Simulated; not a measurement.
**AlH₃ (triplet): trial inputs and their diagnosis**

2 inputs are run for AlH₃ (triplet) as typed; the log has to tell whether the result can be used and what must change.

Method: the settings change from run to run; program: unnamed code, Gaussian basis.

25 further runs of the same task are left out: 8 for a known fault of the program, 6 that didn't finish, 11 set aside as unsound or not needed.

## Step 1: What is computed

The geometry is a PBE0/def2-TZVP stationary point (not a proven minimum) of the parent state, kept for this charge and spin.

4 atoms, charge 0, spin multiplicity 3.

Atoms are counted from 1 here; the program's logs count them from 0.

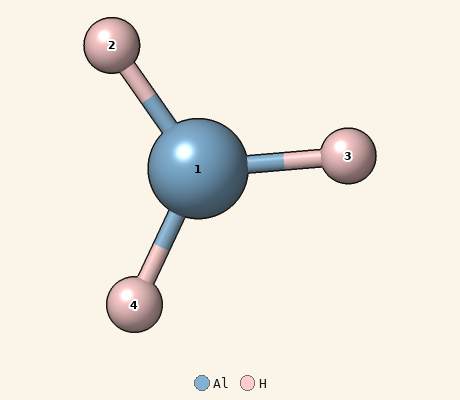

The geometry (aluminium light blue, hydrogen pink); atoms are numbered from 1 in the order of the file.

As a file:

```
Al    0.0000    0.0000    0.0000
H     1.5858    0.0151   -0.0001
H    -0.8059    1.3658   -0.0028
H    -0.7799   -1.3808    0.0029
```

## Step 2: Try 1

Contents of in.yaml:

```yaml
crystal:
  periodic: [false, false, false]
  atoms:
    - {symbol: Al, position_ang: [0.000000, 0.000000, 0.000000]}
    - {symbol: H, position_ang: [1.585776, 0.015051, -0.000083]}
    - {symbol: H, position_ang: [-0.805923, 1.365794, -0.002790]}
    - {symbol: H, position_ang: [-0.779853, -1.380845, 0.002873]}
basis:
  gaussian: {orbitals: STO-3G, fitting: {mean_field: def2-universal-jkfit}}
magnetization: {spin_polarized: false, initial_magnetization: 2}
correlation: {active_space: {ras: {orbitals: [2, 2, 3], electrons: 26, max_holes: 2, max_particles: 2}, fixed_orbitals: true}}
scf: {lower_state_search: full}
output: {forces: true}
```

The run is started by

```
$ dft run in.yaml --threads 1 --pin off --events-out ev --progress --plain --max-ram 2393MiB
```

Log:

```text
Functional definition: HF
  name "HF"
  cite "Fock, Z. Phys. 61, 126 (1930) doi:10.1007/BF01340294"
  parent pbe
  exchange = exact_x
  correlation = 0
182 factors; integrals over basis functions are off by at most 7.0e-3 eV
mean field evaluation 1: about -6540.9134 eV, gradient 9.2e0 eV
mean field evaluation 2: about -6541.3946 eV, gradient 2.0e0 eV
mean field evaluation 4: about -6541.4187 eV, gradient 1.8e-1 eV
mean field evaluation 8: about -6541.4189 eV, gradient 1.9e-3 eV
mean field evaluation 16: about -6541.4797 eV, gradient 3.8e0 eV
mean field evaluation 32: about -6539.7250 eV, gradient 3.0e0 eV
mean field evaluation 64: about -6541.4188 eV, gradient 1.4e-1 eV
mean field evaluation 96: about -6537.5719 eV, gradient 1.5e1 eV
mean field -6541.73112760 eV, -240.4041847945 hartree, gradient 3.9e-7 eV, S^2 2.000000; 14 other end points of the search recorded, 0 dependent functions left out
reference -6541.73112760 eV, -240.4041847945 hartree; 9, 7 occupied and 3, 5 virtual orbitals, 182 factors
Error: 26 electrons in 7 orbitals form no window around the highest filled level of the reference
```

Run time: 0.27 s. Hardware: 1 thread of Intel Xeon Platinum 8375C at 2.90GHz, shared host.

**Diagnosis.** The run stopped with an error. The electron count of the restricted space is wrong. To mend it, count the correlated electrons again.

## Step 3: Try 2

Contents of in.yaml:

```yaml
crystal:
  periodic: [false, false, false]
  atoms:
    - {symbol: Al, position_ang: [0.000000, 0.000000, 0.000000]}
    - {symbol: H, position_ang: [1.585776, 0.015051, -0.000083]}
    - {symbol: H, position_ang: [-0.805923, 1.365794, -0.002790]}
    - {symbol: H, position_ang: [-0.779853, -1.380845, 0.002873]}
basis:
  gaussian: {orbitals: def2-mTZVP}
magnetization: {spin_polarized: false, initial_magnetization: 2}
correlation: {active_space: {ras: {orbitals: [2, 2, 22], electrons: 26, max_holes: 2, max_particles: 2}, fixed_orbitals: true}}
output: {forces: true}
```

Same command.

Log:

```text
Functional definition: HF
  name "HF"
  cite "Fock, Z. Phys. 61, 126 (1930) doi:10.1007/BF01340294"
  parent pbe
  exchange = exact_x
  correlation = 0
303 factors; integrals over basis functions are off by at most 6.6e-4 eV
mean field evaluation 1: about -6623.2599 eV, gradient 9.5e0 eV
mean field evaluation 2: about -6623.2627 eV, gradient 9.5e0 eV
mean field evaluation 4: about -6623.9718 eV, gradient 4.6e-1 eV
mean field evaluation 8: about -6623.9728 eV, gradient 7.3e-5 eV
mean field evaluation 16: about -6624.1340 eV, gradient 1.2e0 eV
mean field evaluation 32: about -6623.9728 eV, gradient 2.4e-5 eV
mean field -6624.31690709 eV, -243.4391562121 hartree, gradient 2.3e-6 eV, S^2 2.000000; 5 other end points of the search recorded, 0 dependent functions left out
reference -6624.31690709 eV, -243.4391562121 hartree; 9, 7 occupied and 22, 24 virtual orbitals, 303 factors
Error: 26 electrons in 26 orbitals form no window around the highest filled level of the reference
```

Wall time 0.39 s (1 thread of Intel Xeon Platinum 8375C at 2.90GHz, shared host).

Diagnosis: The run stopped with an error. The electron count of the restricted space is wrong. Cure: count the correlated electrons again.

## Step 4: Summary

| try | level | ended | cause | time |
| --- | --- | --- | --- | --- |
| 1 | CISD/STO-3G | stopped by an error | the electron count of the restricted space is wrong | 0.27 s |
| 2 | CISD/def2-mTZVP | stopped by an error | the electron count of the restricted space is wrong | 0.39 s |

2 stopped by an error.
